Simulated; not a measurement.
# V_Al (−1) in a 54-atom cell of AlN (F-43m)

One charge state (−1) of a vacancy in AlN (F-43m), run in a cell of 54 host atoms with 1 Al taken out.

Program: an electronic-structure code. Level of theory: plane-wave PAW DFT, r2SCAN; relaxation and single points of a defect supercell at fixed charge in a uniform background. Results are calculated unless marked as measured.

## (1) The starting structure

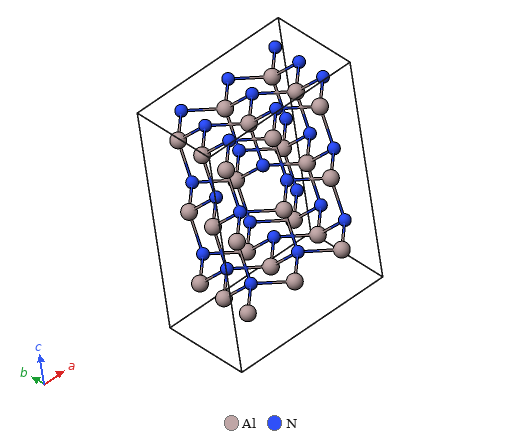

Start, viewed slightly off an axis; aluminium light grey, nitrogen blue.

The cell holds 53 atoms: 26 Al and 27 N. Cell: a = 8.991 Å, b = 8.991 Å, c = 8.991 Å, α = 60.0°, β = 60.0°, γ = 60.0°. It derives from AlN (space group F-43m). Nearest the centre at fractional (0.333, 0.667, 0.667): N30 at 1.84 Å, N18 at 1.84 Å, N35 at 1.84 Å, N34 at 1.84 Å, Al25 at 3.00 Å, Al21 at 3.00 Å, Al17 at 3.00 Å, Al13 at 3.00 Å. The cell carries charge −1.

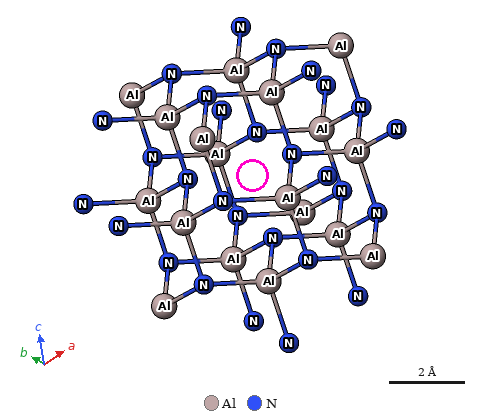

The atoms within 5 Å of the centre. A ring marks the centre wherever it is empty.

Structure file:

```xyz
53
Lattice="0.0000 6.3576 6.3576 6.3576 0.0000 6.3576 6.3576 6.3576 0.0000" Properties=species:S:1:pos:R:3 pbc="T T T"
Al    0.0000    0.0000    0.0000
N     1.0596    1.0596    1.0596
Al    2.1192    2.1192    0.0000
N     3.1788    3.1788    1.0596
Al    4.2384    4.2384    0.0000
N     5.2980    5.2980    1.0596
Al    2.1192    0.0000    2.1192
N     3.1788    1.0596    3.1788
Al    4.2384    2.1192    2.1192
N     5.2980    3.1788    3.1788
Al    6.3576    4.2384    2.1192
N     7.4172    5.2980    3.1788
Al    4.2384    0.0000    4.2384
N     5.2980    1.0596    5.2980
Al    6.3576    2.1192    4.2384
N     7.4172    3.1788    5.2980
Al    8.4768    4.2384    4.2384
N     9.5363    5.2980    5.2980
Al    0.0000    2.1192    2.1192
N     1.0596    3.1788    3.1788
Al    2.1192    4.2384    2.1192
N     3.1788    5.2980    3.1788
Al    4.2384    6.3576    2.1192
N     5.2980    7.4172    3.1788
Al    2.1192    2.1192    4.2384
N     3.1788    3.1788    5.2980
Al    4.2384    4.2384    4.2384
N     5.2980    5.2980    5.2980
Al    6.3576    6.3576    4.2384
N     7.4172    7.4172    5.2980
Al    4.2384    2.1192    6.3576
N     5.2980    3.1788    7.4172
Al    6.3576    4.2384    6.3576
N     7.4172    5.2980    7.4172
N     9.5363    7.4172    7.4172
Al    0.0000    4.2384    4.2384
N     1.0596    5.2980    5.2980
Al    2.1192    6.3576    4.2384
N     3.1788    7.4172    5.2980
Al    4.2384    8.4768    4.2384
N     5.2980    9.5363    5.2980
Al    2.1192    4.2384    6.3576
N     3.1788    5.2980    7.4172
Al    4.2384    6.3576    6.3576
N     5.2980    7.4172    7.4172
Al    6.3576    8.4768    6.3576
N     7.4172    9.5363    7.4172
Al    4.2384    4.2384    8.4768
N     5.2980    5.2980    9.5363
Al    6.3576    6.3576    8.4768
N     7.4172    7.4172    9.5363
Al    8.4768    8.4768    8.4768
N     9.5363    9.5363    9.5363
```

The host's dielectric constants go in as inputs: 4.64 for the electrons alone, 8.51 with the ions, computed on the host (DFPT, PBEsol, on the r2SCAN cell), and a cell off the functional's own equilibrium shifts the ionic part.

The relaxed host is scaled by −3.0 % along all axes; the dielectric constants are those of the unstrained host.

The cell's shortest repeat is 9.0 Å.

Spin is on, and the cell's moment is fixed at 2 μB.

## (2) Relaxation, r2SCAN

Random displacements of about 0.05 Å break the site symmetry at the start, so that the relaxation can reach a distorted minimum if there is one. Forces are taken at one point at (¼, ¼, ¼). The cell holds 1 electron more than the neutral one, with a uniform background that keeps it neutral on the whole. The moment is locked at 2 μB to get this spin state; other moments, where tried, are runs of their own.

Contents of qm1_M2.relax/input.yaml:

```yaml
crystal:
  lattice:
    - [0.0, 2.11918806, 2.11918806]
    - [2.11918806, 0.0, 2.11918806]
    - [2.11918806, 2.11918806, 0.0]
  atoms:
    - { symbol: Al, position: [0.0, 0.0, 0.0] }
    - { symbol: "N", position: [0.25, 0.25, 0.25] }
  supercell: [3, 3, 3]
  defects: [{ vacancy: 34 }]
total_charge: -1
basis:
  ecutwfc: 500
  xc_grid: 2
hamiltonian:
  xc: r2scan
  pseudopotentials: { kind: paw, paw: { folder: soft_1 } }
kpoints:
  mp_grid: { grid: [1, 1, 1], shift: [0.25, 0.25, 0.25] }
magnetization:
  spin_polarized: true
  initial_magnetization: 2
  spin_locking: { lock_magnetization: hard }
scf:
  occupations: { method: fixed }
  max_iter: 60
output:
  forces: true
  charged_corrections: { epsilon: 4.64, static_epsilon: 8.51 }
relax:
  f_tol: 0.02
  max_steps: 80
  random_displacement: { amplitude: 0.05, seed: 8864 }
checkpoint:
  write: "../qm1_M2.relax.run"
  compress: false
  write_wavefunctions: true
  write_every: 100000
```

Command:

```
$ dft run input.yaml --threads 8 --pin off --max-ram 15073MiB --backend cpu --events-out ev --progress --plain --runs-dir out
```

Numbers of over 12 decimals in the logs are rounded to 6 here.

The program printed:

```text
[... repeated set-up lines and file paths are left out, and long positions are rounded to six places ...]
Warning: This run holds its total moment fixed (magnetization.spin_locking.lock_magnetization: hard) and mixes its density by anderson or broyden (scf.mixing.algorithm, typed or taken by auto). [...]
Engine: dft, aarch64-unknown-linux-gnu
Pseudopotentials: kind: paw
Pseudopotential: Al, paw, valence charge 3, recommended cutoff 500 eV (meta_gga), soft_1/Al.paw
Pseudopotential: N, paw, valence charge 5, recommended cutoff 500 eV (meta_gga), soft_1/N.paw
Functional definition: r2SCAN
  parameter k0 = 0.174
  parameter k1 = 0.065
  parameter a1 = 4.9479
  exchange = r2scan_x(k0 = k0, k1 = k1, a1 = a1)
  correlation = r2scan_c
Crystal: 53 atoms, lattice volume = 513.928 Å³
Basis set: ecut = 500 eV, 13107 PW (Γ), exchange–correlation on 144×144×144 points (8 copies of the dense FFT grid, shifted against one another)
Bands: 161, of which v1, the nominal top of the filled ones, is band 107 counted from 1 (106 counted from 0)
Symmetry: 1 space group operations
k-points: 1
Non-local potential: Al, projectors of the file, l = 0: 2, l = 1: 2, l = 2: 1
Non-local potential: N, projectors of the file, l = 0: 2, l = 1: 2, l = 2: 1
PAW form: soft (Blöchl's): semilocal exchange-correlation on the pseudo side does not see the compensation charge
PAW frozen core: Al, regenerated for the run's functional (the file was generated under x = pbe(κ = 0.804, μ = 0.219515), c = pbe(β = 0.066725))
PAW frozen core: N, regenerated for the run's functional (the file was generated under x = pbe(κ = 0.804, μ = 0.219515), c = pbe(β = 0.066725))
PAW one-centre angular grid: Al, 302 points (default); XC on 160 Gauss nodes
PAW one-centre angular grid: N, 302 points (default); XC on 160 Gauss nodes
Initial density: superposition of atomic densities (chi_scale 0.1, normalization cell, long waves kept (reshape's long-wave potential 0.14 eV rms))
Starting moments: Σ|m| = 2 μB on 53 of 53 sites
Initial wavefunctions: pseudopotential atomic-orbital guess
Functional: x = r2scan, c = r2scan; τ floored in thin density (d = 2e-4 eV/Å³)
SCF iter   1: F=—  HF=-24529.014247 eV  |F-HF|=—  |Δ(HF+E_count)|=         —  Δρ=7.47e-2 (↑7.33e-2 ↓7.47e-2)  dr2=1.26e2  dr2_τ=4.12e0  dr2_m=8.91e-1  M=2.000 μB ∫|m|=2.027 μB  β_m=1.20  ethr=3.10e-3  ⟨swp⟩=5.0  Hψ=1062  notcnv=0  defer=98
preconditioner: auto → Resta (q_TF=auto, 2.358 Å⁻¹)  ε∞=3.3  [insulator: Δε(μ)=0.116 eV  Ē_g=15.851 eV  n_scr=112 (ndim 8)  ℏωp=24.0 eV  f_vac=0.000  ε∞_Penn≈3.3]
spin=Collinear: Resta preconditioning applied to the charge; magnetization (m = ρ↑ − ρ↓) channel mixes plain (no charge-response kernel on spin).
SCF iter   2: F=—  HF=-24505.442874 eV  |F-HF|=—  |Δ(HF+E_count)|=    2.36e1  Δρ=3.91e-2 (↑3.91e-2 ↓3.90e-2)  dr2=3.65e1  dr2_τ=2.84e-1  dr2_m=9.65e-3  M=2.000 μB ∫|m|=2.231 μB  β_m=1.20  ethr=3.10e-3  ⟨swp⟩=3.0  Hψ=563  notcnv=0  defer=103  κ⁻¹=1.0e0(r=1)
SCF iter   3: F=—  HF=-24500.685922 eV  |F-HF|=—  |Δ(HF+E_count)|=    4.76e0  Δρ=1.95e-2 (↑1.87e-2 ↓1.95e-2)  dr2=4.64e0  dr2_τ=5.76e-2  dr2_m=4.84e-2  M=2.000 μB ∫|m|=2.319 μB  β_m=1.20  ethr=3.10e-3  ⟨swp⟩=3.0  Hψ=510  notcnv=0  defer=102  κ⁻¹=7.4e-2(r=2)
SCF iter   4: F=—  HF=-24501.167464 eV  |F-HF|=—  |Δ(HF+E_count)|=   4.82e-1  Δρ=1.50e-2 (↑1.28e-2 ↓1.50e-2)  dr2=2.40e0  dr2_τ=2.93e-2  dr2_m=4.95e-2  M=2.000 μB ∫|m|=2.310 μB  β_m=1.20  ethr=2.17e-3  ⟨swp⟩=2.0  Hψ=370  notcnv=0  defer=104  κ⁻¹=7.5e-3(r=3)
SCF iter   5: F=—  HF=-24501.211704 eV  |F-HF|=—  |Δ(HF+E_count)|=   4.42e-2  Δρ=1.11e-2 (↑7.03e-3 ↓1.11e-2)  dr2=1.47e0  dr2_τ=1.62e-2  dr2_m=7.88e-2  M=2.000 μB ∫|m|=2.296 μB  β_m=1.20  ethr=1.12e-3  ⟨swp⟩=2.5  Hψ=455  notcnv=0  defer=103  κ⁻¹=3.9e-3(r=4)
SCF iter   6: F=—  HF=-24501.221915 eV  |F-HF|=—  |Δ(HF+E_count)|=   1.02e-2  Δρ=1.09e-2 (↑6.20e-3 ↓1.09e-2)  dr2=1.36e0  dr2_τ=1.35e-2  dr2_m=7.90e-2  M=2.000 μB ∫|m|=2.297 μB  β_m=1.20  ethr=6.86e-4  ⟨swp⟩=2.0  Hψ=449  notcnv=0  defer=103  κ⁻¹=9.0e-4(r=5)
SCF iter   7: F=—  HF=-24501.291122 eV  |F-HF|=—  |Δ(HF+E_count)|=   6.92e-2  Δρ=1.32e-2 (↑3.98e-3 ↓1.32e-2)  dr2=1.28e0  dr2_τ=2.96e-2  dr2_m=2.29e-1  M=2.000 μB ∫|m|=2.336 μB  β_m=1.20  ethr=6.34e-4  ⟨swp⟩=2.0  Hψ=452  notcnv=0  defer=103  κ⁻¹=4.6e-4(r=6)
SCF iter   8: F=—  HF=-24501.398118 eV  |F-HF|=—  |Δ(HF+E_count)|=   1.07e-1  Δρ=1.18e-2 (↑2.18e-3 ↓1.18e-2)  dr2=1.15e0  dr2_τ=1.96e-2  dr2_m=1.64e-1  M=2.000 μB ∫|m|=2.327 μB  β_m=1.20  ethr=5.98e-4  ⟨swp⟩=2.0  Hψ=394  notcnv=0  defer=104  κ⁻¹=4.0e-4(r=7)
SCF iter   9: F=—  HF=-24501.408829 eV  |F-HF|=—  |Δ(HF+E_count)|=   1.07e-2  Δρ=1.13e-2 (↑1.89e-3 ↓1.13e-2)  dr2=1.06e0  dr2_τ=1.65e-2  dr2_m=1.50e-1  M=2.000 μB ∫|m|=2.326 μB  β_m=1.20  ethr=5.38e-4  ⟨swp⟩=2.0  Hψ=455  notcnv=0  defer=103  κ⁻¹=1.3e-4(r=8)
SCF iter  10: F=—  HF=-24501.371856 eV  |F-HF|=—  |Δ(HF+E_count)|=   3.70e-2  Δρ=4.14e-3 (↑1.64e-3 ↓4.14e-3)  dr2=1.27e-1  dr2_τ=2.42e-3  dr2_m=1.94e-2  M=2.000 μB ∫|m|=2.290 μB  β_m=1.20  ethr=4.94e-4  ⟨swp⟩=2.0  Hψ=449  notcnv=0  defer=104  κ⁻¹=2.6e-4(r=8)
SCF iter  11: F=—  HF=-24501.391630 eV  |F-HF|=—  |Δ(HF+E_count)|=   1.98e-2  Δρ=4.28e-3 (↑8.69e-4 ↓4.28e-3)  dr2=1.64e-1  dr2_τ=2.37e-3  dr2_m=1.99e-2  M=2.000 μB ∫|m|=2.296 μB  β_m=1.20  ethr=5.93e-5  ⟨swp⟩=3.0  Hψ=459  notcnv=0  defer=104  κ⁻¹=1.1e-3(r=8)
SCF iter  12: F=—  HF=-24501.390034 eV  |F-HF|=—  |Δ(HF+E_count)|=   1.60e-3  Δρ=1.03e-3 (↑4.95e-4 ↓1.03e-3)  dr2=9.65e-3  dr2_τ=1.34e-4  dr2_m=8.51e-4  M=2.000 μB ∫|m|=2.289 μB  β_m=1.20  ethr=5.93e-5  ⟨swp⟩=2.0  Hψ=398  notcnv=0  defer=104  κ⁻¹=3.0e-4(r=8)
SCF iter  13: F=—  HF=-24501.390746 eV  |F-HF|=—  |Δ(HF+E_count)|=   7.12e-4  Δρ=3.95e-4 (↑2.96e-4 ↓3.95e-4)  dr2=1.50e-3  dr2_τ=2.26e-5  dr2_m=8.73e-5  M=2.000 μB ∫|m|=2.287 μB  β_m=1.20  ethr=4.51e-6  ⟨swp⟩=2.0  Hψ=374  notcnv=0  defer=104  κ⁻¹=8.3e-5(r=8)
SCF iter  14: F=—  HF=-24501.391101 eV  |F-HF|=—  |Δ(HF+E_count)|=   3.54e-4  Δρ=4.98e-4 (↑9.78e-5 ↓4.98e-4)  dr2=2.19e-3  dr2_τ=3.16e-5  dr2_m=2.86e-4  M=2.000 μB ∫|m|=2.285 μB  β_m=1.20  ethr=7.01e-7  ⟨swp⟩=2.5  Hψ=400  notcnv=0  defer=104  κ⁻¹=5.2e-5(r=8)
SCF iter  15: F=—  HF=-24501.391125 eV  |F-HF|=—  |Δ(HF+E_count)|=   2.46e-5  Δρ=1.52e-4 (↑4.05e-5 ↓1.52e-4)  dr2=2.00e-4  dr2_τ=2.87e-6  dr2_m=2.45e-5  M=2.000 μB ∫|m|=2.285 μB  β_m=1.20  ethr=7.01e-7  ⟨swp⟩=2.5  Hψ=393  notcnv=0  defer=104  κ⁻¹=1.2e-5(r=8)
SCF iter  16: F=—  HF=-24501.391120 eV  |F-HF|=—  |Δ(HF+E_count)|=   4.92e-6  Δρ=3.64e-5 (↑2.23e-5 ↓3.64e-5)  dr2=1.34e-5  dr2_τ=1.93e-7  dr2_m=9.71e-7  M=2.000 μB ∫|m|=2.285 μB  β_m=1.20  ethr=9.34e-8  ⟨swp⟩=2.0  Hψ=394  notcnv=0  defer=104  κ⁻¹=2.4e-6(r=8)
[...]
SCF iter   5: F=—  HF=-24503.756977 eV  |F-HF|=—  |Δ(HF+E_count)|=   6.02e-5  Δρ=5.63e-5 (↑5.26e-5 ↓5.63e-5)  dr2=4.33e-5  dr2_τ=2.79e-7  dr2_m=1.88e-7  M=2.000 μB ∫|m|=2.295 μB  β_m=1.20  ethr=1.22e-7  ⟨swp⟩=2.5  Hψ=435  notcnv=0  defer=96  κ⁻¹=4.5e-3(r=4)
SCF iter   6: F=—  HF=-24503.757294 eV  |F-HF|=—  |Δ(HF+E_count)|=   3.17e-4  Δρ=2.65e-5 (↑2.65e-5 ↓2.54e-5)  dr2=9.13e-6  dr2_τ=1.24e-7  dr2_m=3.96e-7  M=2.000 μB ∫|m|=2.295 μB  β_m=1.20  ethr=2.02e-8  ⟨swp⟩=2.0  Hψ=400  notcnv=0  defer=96  κ⁻¹=1.6e-3(r=5)
SCF iter   7: F=—  HF=-24503.757295 eV  |F-HF|=—  |Δ(HF+E_count)|=   1.31e-6  Δρ=1.18e-5 (↑1.18e-5 ↓1.04e-5)  dr2=1.44e-6  dr2_τ=1.68e-8  dr2_m=2.27e-8  M=2.000 μB ∫|m|=2.295 μB  β_m=1.20  ethr=4.27e-9  ⟨swp⟩=2.0  Hψ=411  notcnv=0  defer=96  κ⁻¹=1.8e-4(r=6)
SCF iter   8: F=—  HF=-24503.757296 eV  |F-HF|=—  |Δ(HF+E_count)|=   3.78e-7  Δρ=5.94e-6 (↑4.86e-6 ↓5.94e-6)  dr2=3.16e-7  dr2_τ=3.72e-9  dr2_m=6.28e-9  M=2.000 μB ∫|m|=2.295 μB  β_m=1.20  ethr=6.73e-10  ⟨swp⟩=2.0  Hψ=400  notcnv=0  defer=96  κ⁻¹=4.9e-5(r=7)
SCF iter   9: F=—  HF=-24503.757296 eV  |F-HF|=—  |Δ(HF+E_count)|=   1.08e-7  Δρ=2.96e-6 (↑1.81e-6 ↓2.96e-6)  dr2=7.05e-8  dr2_τ=1.67e-9  dr2_m=8.07e-9  M=2.000 μB ∫|m|=2.295 μB  β_m=1.20  ethr=4.67e-11  ⟨swp⟩=4.0  Hψ=808  notcnv=0  κ⁻¹=1.5e-5(r=8)
SCF iter  10: F=—  HF=-24503.757296 eV  |F-HF|=—  |Δ(HF+E_count)|=   1.91e-8  Δρ=2.53e-6 (↑1.37e-6 ↓2.53e-6)  dr2=6.45e-8  dr2_τ=7.36e-10  dr2_m=4.12e-9  M=2.000 μB ∫|m|=2.295 μB  β_m=1.20  ethr=3.29e-11  ⟨swp⟩=3.0  Hψ=718  notcnv=0  κ⁻¹=1.4e-6(r=8)
SCF iter  11: F=-24503.757296 eV  HF=-24503.757296 eV  |F-HF|=7.31e-9  |Δ(HF+E_count)|=   6.09e-9  Δρ=9.90e-7 (↑9.07e-7 ↓9.90e-7)  dr2=8.75e-9  dr2_τ=2.25e-10  dr2_m=5.15e-10  M=2.000 μB ∫|m|=2.295 μB  ethr=3.01e-11  ⟨swp⟩=3.5  Hψ=733  notcnv=0
SCF 7 converged in 11 iterations: F = -24503.757296 eV  dr2 = 8.75e-9
relax step   7: F+E_penalty+E_count = -24503.75729582 eV  Δ(F+E_penalty+E_count) = -5.536e-4 eV  max|allowed force component| = 7.945e-3 eV/Å  Δτ_max = 0.0062 Å  (11 SCF iters, accepted)
NSCF: frozen V_eff on 1 k-points
the band table was solved once a step of the walk had ended and its energy, with any forces and stress, was formed, with the checks that follow a solve (1937 applications of the Hamiltonian). They found nothing against the state; [...]
iter 1 solved again at ethr=4.08e-12 eV; its pass at ethr=3.10e-3 eV (dr2=8.73e-9 eV) is discarded
SCF iter   1: F=—  HF=-24503.757296 eV  |F-HF|=—  |Δ(HF+E_count)|=         —  Δρ=9.90e-7 (↑9.06e-7 ↓9.90e-7)  dr2=8.75e-9  dr2_τ=2.25e-10  dr2_m=5.16e-10  M=2.000 μB ∫|m|=2.295 μB  β_m=1.20  ethr=4.08e-12  ⟨swp⟩=1.0  Hψ=900  notcnv=0
SCF iter   2: F=-24503.757296 eV  HF=-24503.757296 eV  |F-HF|=2.80e-9  |Δ(HF+E_count)|=   4.90e-9  Δρ=8.22e-7 (↑6.37e-7 ↓8.22e-7)  dr2=6.54e-9  dr2_τ=9.70e-11  dr2_m=2.75e-10  M=2.000 μB ∫|m|=2.295 μB  ethr=4.08e-12  ⟨swp⟩=2.5  Hψ=545  notcnv=0
SCF 8 converged in 2 iterations: F = -24503.757296 eV  dr2 = 6.54e-9
NSCF: frozen V_eff on 1 k-points
the band table was solved once a step of the walk had ended and its energy, with any forces and stress, was formed, with the checks that follow a solve (1302 applications of the Hamiltonian). They found nothing against the state; [...]
SCF converged after 2 iterations
Stability not checked: this state was not tested for a lower state beside it, because the mixer in use, unlike msr1, does not test its closes by its own steps (another_mixer; see scf.mixing.algorithm and scf.lower_state_search)
Magnetization: 2.0000 μB (108.0000 up, 106.0000 down)
Absolute magnetization: 2.2994 μB (∫|ρ↑−ρ↓|, with the PAW one-centre terms)
Spin contamination: 0.0218 ħ² per cell (⟨S²⟩ above its minimum at these occupations)
Per-site moments (μB) at R_I (Å): [(3.0519728086271307e-6, 0.755352), (-0.000362591, 0.756975), (1.8724586682928698e-5, 0.755373), [... 50 left out ...]
Free energy (F): -24503.757296 eV
Harris-Foulkes:  -24503.757296 eV  (|F-HF|=2.80e-9)
Internal energy: -24503.757296 eV  (E = F + TS)
E sigma→0 (E₀):  -24503.757296 eV
Fermi energy:    8.867442 (↑ 8.598507, ↓ 8.867442) eV
--- Per-component energies (eV) ---
  E_band       = 414.954214
  E_kinetic    = 4353.943832
  E_local      = -5580.492687  (includes V_loc(G=0)·N_el)
  E_nonlocal   = 1196.134462
  E_hartree    = 2078.541381
  E_xc         = -2600.779489
  E_vxc        = -3198.066625  (∫ρ·V_xc dr)
  E_paw        = -15879.647625  (= ΣΔE_a)
  E_vpaw       = -683.126479  (= ΣTr[D̂ρ^β])
  E_aug_tail   = -0.000070  (compensation charges beyond the density's cutoff)
  E_vtau       = 169.479128  (kinetic-family band-sum trace: ∫τ·v_τ [+ j·A + Jᵃ·Aᵃ] dr)
  E_ewald      = -8069.096041
  E_core_change = -2.361060  (= ΣΔE_core)
  E_smearing   = -0.000000  (= −TS)
  E_closure    = 0.000000  (closes the sum)
  E_deformation_potential = -18.358829  (in the stress; not in F)
  Σ components = -24503.757296   (vs F -24503.757296, Δ=0.00e0)
--- Forces (eV/Å), atoms counted from 1 ---
  atom   1  Al    -0.00067919     0.00240576    -0.00182382
  atom   2  N     -0.00288279    -0.00168186    -0.00039955
  [... 14 atoms left out ...]
  atom  17  Al    -0.00054496     0.00557292     0.00554822
  atom  18  N      0.00586921    -0.00216043    -0.00562531
  [... 2 atoms left out ...]
  atom  21  Al     0.00114499    -0.00140702    -0.00091151
  [... 7 atoms left out ...]
  atom  29  Al    -0.00148240    -0.00172464    -0.00021175
  atom  30  N      0.00236325    -0.00059040     0.00290871
  [... 2 atoms left out ...]
  atom  33  Al     0.00189825    -0.00044939     0.00172399
  atom  34  N      0.00352291     0.00376236    -0.00267906
  atom  35  N     -0.00287115    -0.00658967    -0.00563536
  [... 10 atoms left out ...]
  atom  46  Al    -0.00256053    -0.00029970    -0.00203230
  [... 3 atoms left out ...]
  atom  50  Al    -0.00442150    -0.00354656    -0.00009157
  [... 3 atoms left out ...]
  max |Σ_I F_I| component: 1.55e-2 eV/Å
--- Charged-cell corrections in eV (Makov–Payne, q = -1.000 e, ε = 8.510) ---
  F (periodic)     = -24503.757296  (uncorrected; the corrections below are reported, never added to it)
  E_corr1          = +0.305069  (monopole, q²α_M/2εL)
  F Makov-Payne    = -24503.452227  (F + E_corr1; no measured alignment; for a localised charge, not one spread in a band: unchecked)
  no potential alignment in this run, which stands beside a crystal: run the host's input off dft write-host-input, and read the two finished runs by dft place-levels (neither reads a slab, a wire or a sheet, whose cell leaves a vacuum)
--- Band table (eV) ---
  k-point 0 ↑: bands = ["-8.8781", "-8.0654", "-7.6179", "-7.6177", [... 153 left out ...] "19.3649", "19.3652", "19.8448", "20.1880"]
  k-point 0 ↓: bands = ["-8.8248", "-8.0144", "-7.5714", "-7.5713", [... 153 left out ...] "19.4837", "19.4838", "19.9299", "20.2006"]
--- Relaxed structure (7 steps of the walk, 6 accepted, 0 SCFs on fresh bases) ---
  F+E_penalty+E_count = -24503.75729582 eV   max|allowed force component| = 7.945e-3 eV/Å
  atoms:
    - { symbol: Al, position: [0.001551, -0.000432, -0.000639] }
    - { symbol: N, position: [0.084159, 0.083840, 0.083701] }
    [... 14 atoms left out ...]
    - { symbol: Al, position: [0.001343, 0.665195, 0.665035] }
    - { symbol: N, position: [0.066591, 0.755139, 0.754938] }
    [... 2 atoms left out ...]
    - { symbol: Al, position: [0.332594, 4.3762525791912754e-5, 0.337251] }
    [... 7 atoms left out ...]
    - { symbol: Al, position: [0.332314, 0.334151, 0.665073] }
    - { symbol: N, position: [0.422360, 0.399119, 0.755061] }
    [... 2 atoms left out ...]
    - { symbol: Al, position: [0.332315, 0.665179, 0.334023] }
    - { symbol: N, position: [0.422400, 0.755250, 0.398891] }
    - { symbol: N, position: [0.419378, 0.752223, 0.751981] }
    [... 10 atoms left out ...]
    - { symbol: Al, position: [0.667165, 0.337383, 0.665347] }
    [... 3 atoms left out ...]
    - { symbol: Al, position: [0.667201, 0.665459, 0.337291] }
    [... 3 atoms left out ...]
```

Run time: 3 min. Hardware: 8 threads of Arm Neoverse N1, shared host; peak memory 1.7 GiB.

(Part 1 of 2 ends here.)

[Logs are printed without paths, hosts, clocks, repeated set-up lines and the standing remarks that a program may print on its own settings, such as how far it seeks lower states.]

[Hosts, paths, dates, database ids (printed as entryN), source tags and the programs' standing remarks are cut or masked in the printed files.]

[A defect's name tells the site on which it was built; relaxed atoms can leave that site.]

[For some hosts the program warned that the k-mesh of the response run may be too coarse for force constants and the static dielectric constant; such warnings are not shown here.]
